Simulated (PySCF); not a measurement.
## Stability calculation, with input and output: ClF

ClF (chlorine monofluoride), SMILES FCl, computed with M08-HX/aug-pcseg-1, RKS (PySCF 2.14.0).

The geometry comes from this level: GFN2-xTB.

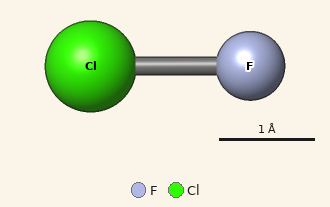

The structure (ball-and-stick view, seen on its broad side).

Key numbers

| quantity | value |
| --- | --- |
| outcome | converged |
| total energy | −559.862671 hartree |
| basis functions | 50 |
| SCF solution under orbital rotations | stable |
| HOMO | −11.33 eV |
| LUMO | −2.70 eV |
| dipole moment | 1.14 D |
| hardware | 1 thread of Arm Neoverse V2, 24 GiB of memory available, shared host |
| wall time | 18 s |
| peak memory | 0.26 GiB |

Settings noted for this run: tied set to false; symmetry set to false (from true).

Input (calc.py)
```python
# chlorine monofluoride
from pyscf import gto, dft

mol = gto.Mole()
mol.atom = '''
F        0.000000       0.000000       0.000000
Cl       0.000000       0.000000       1.682250
'''
mol.verbose = 4
mol.basis = 'aug-pcseg-1'
mol.max_memory = 1860
mol.build()

mf = dft.RKS(mol, xc='hyb_mgga_x_m08_hx,mgga_c_m08_hx')
mf = mf.density_fit(auxbasis='def2-universal-jkfit')
mf.kernel()

e_tot = mf.e_tot
print(f'total energy: {e_tot:.8f} hartree')
mo_i, mo_e, stable_i, stable_e = mf.stability(internal=True, external=True, return_status=True)
print('stable: internal', stable_i, 'external', stable_e)
```

Launch command:
```bash
OMP_NUM_THREADS=1 python calc.py
```

Output
```
PySCF version 2.14.0

[INPUT] num. atoms = 2
[INPUT] num. electrons = 26
[INPUT] charge = 0
[INPUT] spin (= nelec alpha-beta = 2S) = 0
[INPUT] symmetry False subgroup None
[INPUT] Mole.unit = angstrom
[INPUT] Symbol           X                Y                Z      unit          X                Y                Z       unit  Magmom
[INPUT]  1 F      0.000000000000   0.000000000000   0.000000000000 AA    0.000000000000   0.000000000000   0.000000000000 Bohr   0.0
[INPUT]  2 Cl     0.000000000000   0.000000000000   1.682250000000 AA    0.000000000000   0.000000000000   3.178991773050 Bohr   0.0

nuclear repulsion = 48.1284667978957
number of shells = 6
number of NR pGTOs = 87
number of NR cGTOs = 50
basis = aug-pcseg-1
ecp = {}

******** <class 'pyscf.df.df_jk.DFRKS'> ********
method = DFRKS
initial guess = minao
damping factor = 0
level_shift factor = 0
DIIS = <class 'pyscf.scf.diis.CDIIS'>
diis_start_cycle = 1
diis_space = 8
diis_damp = 0
SCF conv_tol = 1e-09
SCF conv_tol_grad = None
SCF max_cycles = 50
direct_scf = False
XC library pyscf.dft.libxc version 7.0.0
    S. Lehtola, C. Steigemann, M. J.T. Oliveira, and M. A.L. Marques.,  SoftwareX 7, 1–5 (2018)
XC functionals = hyb_mgga_x_m08_hx,mgga_c_m08_hx
radial grids:
    Treutler-Ahlrichs [JCP 102, 346 (1995); DOI:10.1063/1.469408] (M4) radial grids

becke partition: Becke, JCP 88, 2547 (1988); DOI:10.1063/1.454033
pruning grids: <function nwchem_prune>
grids dens level: 3
symmetrized grids: False
atomic radii adjust function: <function treutler_atomic_radii_adjust>
small_rho_cutoff = 0
Set gradient conv threshold to 3.16228e-05
Initial guess from minao.
tot grids = 33144
******** <class 'pyscf.df.df.DF'> ********
auxbasis = def2-universal-jkfit
init E= -559.881497077131
  HOMO = -0.364245519245749  LUMO = -0.181066857659371  gap/eV = 4.98455
cycle= 1 E= -559.848593192811  delta_E= 0.0329  |g|= 0.25  |ddm|= 1.68
  HOMO = -0.440536958623641  LUMO = -0.119779757004542  gap/eV = 8.72825
cycle= 2 E= -559.85250834518  delta_E= -0.00392  |g|= 0.229  |ddm|=  0.4
  HOMO = -0.420122191062595  LUMO = -0.107060960386341  gap/eV = 8.51883
cycle= 3 E= -559.86162973161  delta_E= -0.00912  |g|= 0.0789  |ddm|= 0.219
  HOMO = -0.414843284886796  LUMO = -0.0982730219327257  gap/eV = 8.61432
cycle= 4 E= -559.862660505931  delta_E= -0.00103  |g|= 0.00665  |ddm|= 0.0476
  HOMO = -0.416340424818978  LUMO = -0.0992003513926671  gap/eV = 8.62982
cycle= 5 E= -559.862670995457  delta_E= -1.05e-05  |g|= 0.00117  |ddm|= 0.00699
  HOMO = -0.416224763729241  LUMO = -0.099093784134284  gap/eV = 8.62957
cycle= 6 E= -559.862671396105  delta_E= -4.01e-07  |g|= 0.00022  |ddm|= 0.00134
  HOMO = -0.416184552925784  LUMO = -0.0990666303033336  gap/eV = 8.62922
cycle= 7 E= -559.862671410636  delta_E= -1.45e-08  |g|= 4.28e-05  |ddm|= 0.000329
  HOMO = -0.416195638874749  LUMO = -0.0990765364796764  gap/eV = 8.62925
cycle= 8 E= -559.862671411123  delta_E= -4.87e-10  |g|= 3.18e-06  |ddm|= 5.75e-05
  HOMO = -0.416194902531551  LUMO = -0.0990758457020138  gap/eV = 8.62925
Extra cycle  E= -559.862671411124  delta_E= -1.25e-12  |g|= 3.1e-06  |ddm|= 5.29e-06
converged SCF energy = -559.862671411124
total energy: -559.86267141 hartree
rhf_internal: lowest eigs of H = [0.64548876 0.64549153 1.24439683]
<class 'pyscf.df.df_jk.DFRKS'> wavefunction is stable in the internal stability analysis
rhf_real2complex: lowest eigs of H = [0.1069448  0.10694751 0.25016335]
<class 'pyscf.df.df_jk.DFRKS'> wavefunction is stable in the real -> complex stability analysis
rhf_external: lowest eigs of H = [0.09528264 0.0952831  0.21184454]
<class 'pyscf.df.df_jk.DFRKS'> wavefunction is stable in the RHF/RKS -> UHF/UKS stability analysis
stable: internal True external True
```

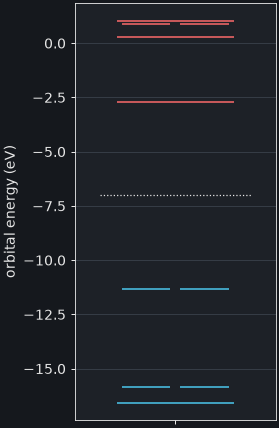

Orbital energies near the frontier; the dotted line parts filled from empty levels, and levels within 0.02 eV of each other stand side by side. Highest filled −11.33 eV, lowest empty −2.70 eV, 8.63 eV apart.
